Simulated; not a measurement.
## C₃H₈OSi: molecular dynamics

C₃H₈OSi, SMILES C=C(C)O[SiH3], computed with RKS revPBE/def2-SVP.

The geometry comes from this level: PBE0-D4/def2-TZVP. Figures and captions count atoms from 1; the log counts them from 0 in places.

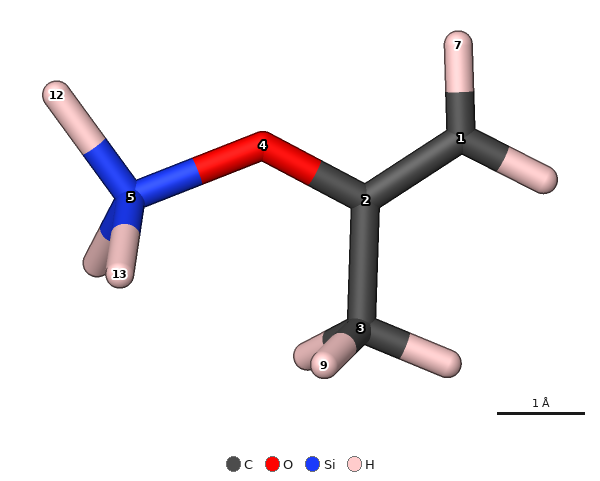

Fig. 1: The structure as given in the input (stick view, seen at a tilt; atoms are numbered from 1 in the order of the input). Bond lengths as drawn: C–C 1.33 to 1.49 Å, C–H 1.08 to 1.09 Å, C–O 1.36 Å, H–Si 1.48 to 1.49 Å and O–Si 1.65 Å.

Input:
```yaml
crystal:
  periodic: [false, false, false]
  atoms:
    - {symbol: C, position_ang: [-1.847209, 0.461570, 0.921379]}
    - {symbol: C, position_ang: [-0.724798, 0.101760, 0.309556]}
    - {symbol: C, position_ang: [-0.579970, -1.108006, -0.550149]}
    - {symbol: O, position_ang: [0.390334, 0.870724, 0.457607]}
    - {symbol: Si, position_ang: [1.909635, 0.695656, -0.157672]}
    - {symbol: H, position_ang: [-2.740540, -0.136894, 0.814560]}
    - {symbol: H, position_ang: [-1.885040, 1.353340, 1.532640]}
    - {symbol: H, position_ang: [-1.519649, -1.654913, -0.608493]}
    - {symbol: H, position_ang: [-0.279226, -0.831665, -1.565982]}
    - {symbol: H, position_ang: [0.185652, -1.781361, -0.151257]}
    - {symbol: H, position_ang: [2.535878, -0.577533, 0.287562]}
    - {symbol: H, position_ang: [2.671955, 1.848497, 0.369430]}
    - {symbol: H, position_ang: [1.903179, 0.724125, -1.644481]}
basis:
  gaussian: {orbitals: def2-SVP}
hamiltonian: {xc: {name: revPBE}}
md: {timestep: 0.5 fs, n_steps: 30, ensemble: nvt_langevin, temperature: 500, initial_velocities: maxwell_boltzmann, friction: 0.01, seed: 597}
```

Command:
```bash
dft run in.yaml --threads 4 --pin off --events-out ev --progress --plain --max-ram 10444MiB
```

Log:
```
Functional definition: revPBE
  name "revPBE"
  cite "Zhang & Yang, Phys. Rev. Lett. 80, 890 (1998) doi:10.1103/PhysRevLett.80.890"
  cite "Perdew, Burke & Ernzerhof, Phys. Rev. Lett. 77, 3865 (1996) doi:10.1103/PhysRevLett.77.3865"
  parameter kappa = 1.245
  parameter beta = 0.06672455060314922
  exchange = pbe_x(kappa = kappa, mu = beta*pi^2/3)
  correlation = pbe_c(beta = beta)
1277 factors; their error is unknown
mean field evaluation 1: about -13146.4300 eV, gradient 6.5e1 eV
mean field evaluation 2: about -13131.2381 eV, gradient 1.0e2 eV
mean field evaluation 4: about -13156.2909 eV, gradient 8.5e0 eV
mean field evaluation 8: about -13156.4444 eV, gradient 2.8e-1 eV
mean field evaluation 16: about -13156.3698 eV, gradient 3.8e-4 eV
mean field -13156.36982062 eV, -483.4876732000 hartree, gradient 2.7e-5 eV, S^2 0.000000; 0 other end points of the search recorded, 0 dependent functions left out
the calculation of the forces begins
reference -13156.36986729 eV, -483.4876749152 hartree; 24, 24 occupied and 90, 90 virtual orbitals, 1277 factors
md step     0: t =     0.00 fs  T =   461.5 K  F+E_penalty+E_count = -13156.36982062 eV  E_kin = 0.775560 eV  (29 SCF iters)
these checks for a lower state are left out or cut short: starts, cluster_reference, orbital_swaps, neighbouring_geometries, increment
1277 factors; their error is unknown
mean field -13156.33340868 eV, -483.4863350860 hartree, gradient 2.2e-5 eV, S^2 0.000000; 0 other end points of the search recorded, 0 dependent functions left out
the calculation of the forces begins
reference -13156.33345545 eV, -483.4863368045 hartree; 24, 24 occupied and 90, 90 virtual orbitals, 1277 factors
md step     1: t =     0.50 fs  T =   445.1 K  F+E_penalty+E_count = -13156.33340868 eV  E_kin = 0.748020 eV  (32 SCF iters)
[... from here on the SCF iterations and repeated set-up lines of each step are left out, up to the last step ...]
md step     2: t =     1.00 fs  T =   415.4 K  F+E_penalty+E_count = -13156.25639912 eV  E_kin = 0.698029 eV  (31 SCF iters)
md step     3: t =     1.50 fs  T =   349.9 K  F+E_penalty+E_count = -13156.16441231 eV  E_kin = 0.587988 eV  (32 SCF iters)
md step     4: t =     2.00 fs  T =   303.4 K  F+E_penalty+E_count = -13156.08251630 eV  E_kin = 0.509763 eV  (32 SCF iters)
md step     5: t =     2.50 fs  T =   302.3 K  F+E_penalty+E_count = -13156.02931714 eV  E_kin = 0.507980 eV  (32 SCF iters)
md step     6: t =     3.00 fs  T =   270.6 K  F+E_penalty+E_count = -13156.01165190 eV  E_kin = 0.454702 eV  (32 SCF iters)
md step     7: t =     3.50 fs  T =   282.1 K  F+E_penalty+E_count = -13156.01907746 eV  E_kin = 0.474046 eV  (32 SCF iters)
md step     8: t =     4.00 fs  T =   295.1 K  F+E_penalty+E_count = -13156.03117826 eV  E_kin = 0.495873 eV  (32 SCF iters)
md step     9: t =     4.50 fs  T =   307.6 K  F+E_penalty+E_count = -13156.03438475 eV  E_kin = 0.516886 eV  (32 SCF iters)
md step    10: t =     5.00 fs  T =   318.6 K  F+E_penalty+E_count = -13156.02530217 eV  E_kin = 0.535371 eV  (32 SCF iters)
md step    11: t =     5.50 fs  T =   316.3 K  F+E_penalty+E_count = -13156.00787789 eV  E_kin = 0.531473 eV  (32 SCF iters)
md step    12: t =     6.00 fs  T =   308.6 K  F+E_penalty+E_count = -13155.99327821 eV  E_kin = 0.518579 eV  (32 SCF iters)
md step    13: t =     6.50 fs  T =   311.8 K  F+E_penalty+E_count = -13155.99036818 eV  E_kin = 0.523991 eV  (32 SCF iters)
md step    14: t =     7.00 fs  T =   314.1 K  F+E_penalty+E_count = -13155.99658526 eV  E_kin = 0.527798 eV  (32 SCF iters)
md step    15: t =     7.50 fs  T =   330.9 K  F+E_penalty+E_count = -13156.00335666 eV  E_kin = 0.556030 eV  (32 SCF iters)
md step    16: t =     8.00 fs  T =   349.5 K  F+E_penalty+E_count = -13156.00359836 eV  E_kin = 0.587320 eV  (31 SCF iters)
md step    17: t =     8.50 fs  T =   350.3 K  F+E_penalty+E_count = -13156.00159616 eV  E_kin = 0.588668 eV  (32 SCF iters)
md step    18: t =     9.00 fs  T =   344.7 K  F+E_penalty+E_count = -13156.01008191 eV  E_kin = 0.579159 eV  (29 SCF iters)
md step    19: t =     9.50 fs  T =   353.4 K  F+E_penalty+E_count = -13156.03482793 eV  E_kin = 0.593815 eV  (32 SCF iters)
md step    20: t =    10.00 fs  T =   362.2 K  F+E_penalty+E_count = -13156.06999661 eV  E_kin = 0.608661 eV  (32 SCF iters)
md step    21: t =    10.50 fs  T =   386.5 K  F+E_penalty+E_count = -13156.10739478 eV  E_kin = 0.649448 eV  (32 SCF iters)
md step    22: t =    11.00 fs  T =   391.9 K  F+E_penalty+E_count = -13156.12731090 eV  E_kin = 0.658549 eV  (32 SCF iters)
md step    23: t =    11.50 fs  T =   356.7 K  F+E_penalty+E_count = -13156.11706524 eV  E_kin = 0.599395 eV  (32 SCF iters)
md step    24: t =    12.00 fs  T =   315.5 K  F+E_penalty+E_count = -13156.08859808 eV  E_kin = 0.530141 eV  (32 SCF iters)
md step    25: t =    12.50 fs  T =   285.8 K  F+E_penalty+E_count = -13156.06210953 eV  E_kin = 0.480256 eV  (32 SCF iters)
md step    26: t =    13.00 fs  T =   276.7 K  F+E_penalty+E_count = -13156.05764342 eV  E_kin = 0.464904 eV  (32 SCF iters)
md step    27: t =    13.50 fs  T =   301.0 K  F+E_penalty+E_count = -13156.07789555 eV  E_kin = 0.505808 eV  (32 SCF iters)
md step    28: t =    14.00 fs  T =   322.1 K  F+E_penalty+E_count = -13156.10346836 eV  E_kin = 0.541195 eV  (32 SCF iters)
md step    29: t =    14.50 fs  T =   332.5 K  F+E_penalty+E_count = -13156.12083172 eV  E_kin = 0.558656 eV  (32 SCF iters)
these checks for a lower state are left out or cut short: starts, cluster_reference, orbital_swaps, neighbouring_geometries, increment
1277 factors; their error is unknown
mean field -13156.12551509 eV, -483.4786951372 hartree, gradient 2.6e-5 eV, S^2 0.000000; 0 other end points of the search recorded, 0 dependent functions left out
the calculation of the forces begins
reference -13156.12556190 eV, -483.4786968576 hartree; 24, 24 occupied and 90, 90 virtual orbitals, 1277 factors
1277 factors; their error is unknown
mean field evaluation 256: about -13156.1868 eV, gradient 2.3e0 eV
mean field -13156.12551509 eV, -483.4786951372 hartree, gradient 2.8e-5 eV, S^2 0.000000; 1 other end points of the search recorded, 0 dependent functions left out
the calculation of the forces begins
reference -13156.12556190 eV, -483.4786968576 hartree; 24, 24 occupied and 90, 90 virtual orbitals, 1277 factors
md step    30: t =    15.00 fs  T =   350.2 K  F+E_penalty+E_count = -13156.12551509 eV  E_kin = 0.588539 eV  (32 SCF iters)
```

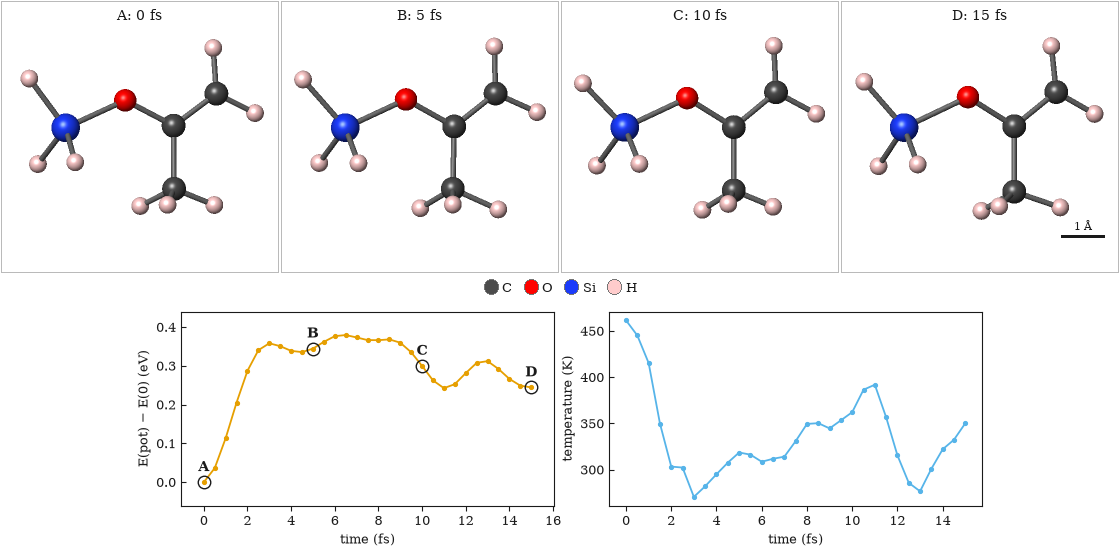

Fig. 2: Frames of the molecular dynamics (ball-and-stick, seen at a tilt) above the curves, on which the letters mark them. The trajectory kept here has 31 frames over 15 fs. The temperature starts at 462 K, ranges from 271 to 462 K and averages 338 K over the second half. The potential energy ends 0.244 eV above its first value. After an unweighted best fit of the last frame on the first, the root-mean-square displacement is 0.10 Å, and H9 has moved furthest (0.20 Å).

```
Total energy: -13156.12556190 eV, -483.4786968576 hartree
Atom 0 at    -1.866084     0.362901     1.004434 Å, force     0.843150    -0.669691    -1.198964 eV/Å
Atom 1 at    -0.737503     0.044772     0.295494 Å, force    -0.169520     0.356566     0.596589 eV/Å
Atom 2 at    -0.533655    -1.205424    -0.591958 Å, force    -0.840841     0.557119    -0.552027 eV/Å
Atom 3 at     0.299641     0.976236     0.411225 Å, force     0.850613    -0.783244    -0.241374 eV/Å
Atom 4 at     1.923481     0.732766    -0.133978 Å, force    -1.055902    -0.569140    -0.540556 eV/Å
Atom 5 at    -2.721326    -0.300191     0.846024 Å, force    -0.391369     0.123790     0.380118 eV/Å
Atom 6 at    -1.885332     1.314151     1.551355 Å, force    -0.253960    -0.108478     0.142817 eV/Å
Atom 7 at    -1.581891    -1.735610    -0.729241 Å, force     1.973532     0.763811    -0.023887 eV/Å
Atom 8 at    -0.045030    -0.863069    -1.579467 Å, force    -1.022881    -0.450061     0.704619 eV/Å
Atom 9 at     0.232056    -1.915313    -0.196564 Å, force    -0.376538    -0.001666     0.291806 eV/Å
Atom 10 at     2.545846    -0.580276     0.286531 Å, force    -0.101958     0.098031     0.134428 eV/Å
Atom 11 at     2.736345     1.840807     0.369935 Å, force     0.227288     0.543840     0.208934 eV/Å
Atom 12 at     1.827168     0.698865    -1.645612 Å, force     0.318385     0.139122     0.097497 eV/Å
Dipole moment:     0.187871    -0.200544    -0.155504 e Å
```

Trajectory as extended XYZ (Å, eV, eV/Å), 8 of the 31 frames kept, from step=0 to step=30:
```
13
Properties=species:S:1:pos:R:3:forces:R:3 step=0 time_fs=0.0 energy=-13156.36982 temperature=461.5
C    -1.8472    0.4616    0.9214   -0.7697   0.2307   0.4093
C    -0.7248    0.1018    0.3096    0.4861  -0.2907  -0.3565
C    -0.5800   -1.1080   -0.5501   -0.0618  -0.0127   0.0115
O     0.3903    0.8707    0.4576   -0.5560   0.5471   0.5497
Si    1.9096    0.6957   -0.1577    0.9640  -0.0257  -0.3340
H    -2.7405   -0.1369    0.8146   -0.5418  -0.3222  -0.0379
H    -1.8850    1.3533    1.5326   -0.0358   0.5163   0.3581
H    -1.5196   -1.6549   -0.6085   -0.4692  -0.3372  -0.0721
H    -0.2792   -0.8317   -1.5660    0.1404   0.0842  -0.5343
H     0.1857   -1.7814   -0.1513    0.3702  -0.3852   0.1644
H     2.5359   -0.5775    0.2876    0.2069  -0.2999   0.1070
H     2.6720    1.8485    0.3694    0.2177   0.2705   0.1105
H     1.9032    0.7241   -1.6445    0.0489   0.0249  -0.3757
13
Properties=species:S:1:pos:R:3:forces:R:3 step=4 time_fs=2.0 energy=-13156.08252 temperature=303.4
C    -1.8435    0.4432    0.9291    0.8517   1.3362   0.5481
C    -0.7319    0.0940    0.3062    1.0297  -0.1418  -0.2742
C    -0.5562   -1.1122   -0.5456   -3.0679  -0.6698  -1.4054
O     0.3814    0.8829    0.4517   -0.5764   0.4384   0.5355
Si    1.9087    0.7023   -0.1531    1.0219   0.8178  -0.2323
H    -2.7038   -0.0982    0.8308   -2.6878  -1.9004  -0.3585
H    -1.9100    1.3254    1.5279    0.1439   1.0034   0.6238
H    -1.5765   -1.6948   -0.6992    1.6369   0.8617   0.6212
H    -0.3426   -0.8166   -1.5944    0.5339  -0.0571   0.0253
H     0.1695   -1.7976   -0.1461    0.8893  -0.7579   0.2166
H     2.5148   -0.5518    0.3023    0.3874  -0.6524   0.2167
H     2.7364    1.8747    0.3694   -0.3014  -0.3146  -0.1568
H     1.8672    0.7190   -1.6401    0.1387   0.0364  -0.3599
13
Properties=species:S:1:pos:R:3:forces:R:3 step=9 time_fs=4.5 energy=-13156.03439 temperature=307.6
C    -1.8375    0.4270    0.9416   -2.1626   0.4369   0.7513
C    -0.7374    0.0776    0.2971    1.2605   0.3900   0.1864
C    -0.5389   -1.1199   -0.5427   -2.7381  -1.6554  -2.2277
O     0.3661    0.8999    0.4471   -0.3330   0.2297   0.3913
Si    1.9094    0.7101   -0.1468    0.8797   0.9436  -0.3501
H    -2.7697   -0.1474    0.8268    0.1262  -0.1435   0.0245
H    -1.9266    1.3417    1.5508    0.2762  -0.0411  -0.0927
H    -1.5781   -1.6974   -0.7790    1.9248   0.9414   1.1484
H    -0.3864   -0.8038   -1.6254    0.8602  -0.2712   0.7706
H     0.1955   -1.8549   -0.1289   -0.0659   0.2689  -0.4472
H     2.5050   -0.5504    0.3218    0.3457  -0.5512   0.1744
H     2.7944    1.8868    0.3546   -0.6218  -0.5767  -0.2420
H     1.8267    0.7163   -1.6477    0.2481   0.0285  -0.0872
13
Properties=species:S:1:pos:R:3:forces:R:3 step=13 time_fs=6.5 energy=-13155.99037 temperature=311.8
C    -1.8372    0.4177    0.9575   -3.4003  -0.4852   0.2903
C    -0.7364    0.0634    0.2870    0.7042   0.9455   0.8896
C    -0.5366   -1.1319   -0.5477   -0.9794  -1.6248  -1.7206
O     0.3533    0.9146    0.4419   -0.0895   0.0326   0.2308
Si    1.9105    0.7183   -0.1439    0.8038   0.2268  -0.2445
H    -2.8358   -0.2094    0.8169    1.9666   1.1048   0.3683
H    -1.9382    1.3651    1.5597    0.3065  -0.7389  -0.4846
H    -1.5132   -1.6652   -0.8020    0.5886   0.1905   1.0413
H    -0.3758   -0.8038   -1.6201    1.0103  -0.2251   0.6024
H     0.2115   -1.9024   -0.1275   -0.6441   0.9580  -0.7545
H     2.5174   -0.5762    0.3401    0.0499   0.0399  -0.0409
H     2.8190    1.8740    0.3369   -0.6259  -0.4522  -0.1749
H     1.8027    0.7104   -1.6485    0.3093   0.0281  -0.0028
13
Properties=species:S:1:pos:R:3:forces:R:3 step=17 time_fs=8.5 energy=-13156.00160 temperature=350.3
C    -1.8464    0.4081    0.9737   -2.0950  -1.1520  -0.7140
C    -0.7292    0.0537    0.2793   -0.4006   1.2664   1.6144
C    -0.5404   -1.1533   -0.5583    1.8709   0.5066  -0.3437
O     0.3398    0.9317    0.4367    0.2493  -0.2005   0.0342
Si    1.9120    0.7263   -0.1418    0.5246  -0.7497  -0.2304
H    -2.8234   -0.2422    0.8107    1.8040   1.2097   0.5003
H    -1.9402    1.3627    1.5542    0.2067  -0.6496  -0.3578
H    -1.4340   -1.6325   -0.7839   -2.5122  -1.4509   0.2358
H    -0.3297   -0.8122   -1.5899    0.9713  -0.0464  -0.1477
H     0.2044   -1.9071   -0.1582   -0.3201   0.6121  -0.4327
H     2.5482   -0.6057    0.3487   -0.2891   0.6040  -0.2269
H     2.8143    1.8423    0.3192   -0.3250   0.0216   0.0267
H     1.7967    0.7053   -1.6482    0.3152   0.0286   0.0417
13
Properties=species:S:1:pos:R:3:forces:R:3 step=21 time_fs=10.5 energy=-13156.10740 temperature=386.5
C    -1.8599    0.3954    0.9875    0.8506  -1.0475  -1.5608
C    -0.7239    0.0485    0.2764   -1.2017   1.3086   1.9760
C    -0.5393   -1.1742   -0.5691    1.1004   2.1343  -0.3804
O     0.3256    0.9480    0.4288    0.6165  -0.4038  -0.1181
Si    1.9158    0.7311   -0.1387   -0.0503  -1.4465  -0.3444
H    -2.7394   -0.2387    0.8155   -0.2151   0.0590   0.3182
H    -1.9294    1.3349    1.5429    0.0274   0.0642   0.1275
H    -1.4409   -1.6461   -0.7637   -2.4948  -1.4041  -0.0401
H    -0.2523   -0.8257   -1.5700    0.5625  -0.0311  -0.4368
H     0.1830   -1.8790   -0.1989    0.8400  -0.6908   0.4214
H     2.5750   -0.6204    0.3486   -0.4779   0.8586  -0.2870
H     2.7873    1.8200    0.3162    0.1057   0.5627   0.2393
H     1.7931    0.7002   -1.6472    0.3368   0.0362   0.0849
13
Properties=species:S:1:pos:R:3:forces:R:3 step=26 time_fs=13.0 energy=-13156.05764 temperature=276.7
C    -1.8712    0.3760    0.9980    3.7774   0.6087  -1.3859
C    -0.7283    0.0467    0.2829   -1.0756   0.8709   1.5405
C    -0.5341   -1.1926   -0.5819   -1.5727   1.3358  -1.1262
O     0.3102    0.9636    0.4189    0.8413  -0.5911  -0.2200
Si    1.9205    0.7340   -0.1362   -0.7550  -1.4868  -0.6229
H    -2.6688   -0.2417    0.8362   -2.8479  -1.7582  -0.0758
H    -1.9054    1.3189    1.5357   -0.1566   0.2354   0.3118
H    -1.5435   -1.7075   -0.7423    1.0911   0.3838   0.1364
H    -0.1350   -0.8419   -1.5799   -0.3959  -0.3495   0.3212
H     0.1971   -1.8855   -0.2127    0.7459  -0.8694   0.6873
H     2.5741   -0.6057    0.3203   -0.3965   0.6420  -0.1323
H     2.7511    1.8166    0.3375    0.4071   0.8909   0.3634
H     1.8083    0.6980   -1.6529    0.3373   0.0874   0.2026
13
Properties=species:S:1:pos:R:3:forces:R:3 step=30 time_fs=15.0 energy=-13156.12551 temperature=350.2
C    -1.8661    0.3629    1.0044    0.8431  -0.6697  -1.1990
C    -0.7375    0.0448    0.2955   -0.1695   0.3566   0.5966
C    -0.5337   -1.2054   -0.5920   -0.8408   0.5571  -0.5520
O     0.2996    0.9762    0.4112    0.8506  -0.7832  -0.2414
Si    1.9235    0.7328   -0.1340   -1.0559  -0.5691  -0.5406
H    -2.7213   -0.3002    0.8460   -0.3914   0.1238   0.3801
H    -1.8853    1.3142    1.5514   -0.2540  -0.1085   0.1428
H    -1.5819   -1.7356   -0.7292    1.9735   0.7638  -0.0239
H    -0.0450   -0.8631   -1.5795   -1.0229  -0.4501   0.7046
H     0.2321   -1.9153   -0.1966   -0.3765  -0.0017   0.2918
H     2.5458   -0.5803    0.2865   -0.1020   0.0980   0.1344
H     2.7363    1.8408    0.3699    0.2273   0.5438   0.2089
H     1.8272    0.6989   -1.6456    0.3184   0.1391   0.0975
```

Results in brief:

- outcome: finished
- mean temperature over the second half: 338 K
- trajectory: 30 steps, 15 fs
- ensemble: nvt_langevin
- temperature in the input: 500 K
- time step: 0.5 fs
- potential energy (last step): −13156.1256 eV
- SCF solution under orbital rotations (last step): stable
- largest force (length of the vector) (last step): 2.116 eV/Å
- dipole moment (last step): 1.52 D
- hardware: 4 threads of Intel Xeon, 15 GiB of memory available, shared host
- wall time: 26 s (CPU time 94 s)
- peak memory: 0.54 GiB

So short a trajectory is not equilibrated. The logged temperature at the start can lie below the typed one, since it is counted over all degrees of freedom. The temperature stays far from the 500 K of the thermostat over the second half: the run isn't equilibrated.
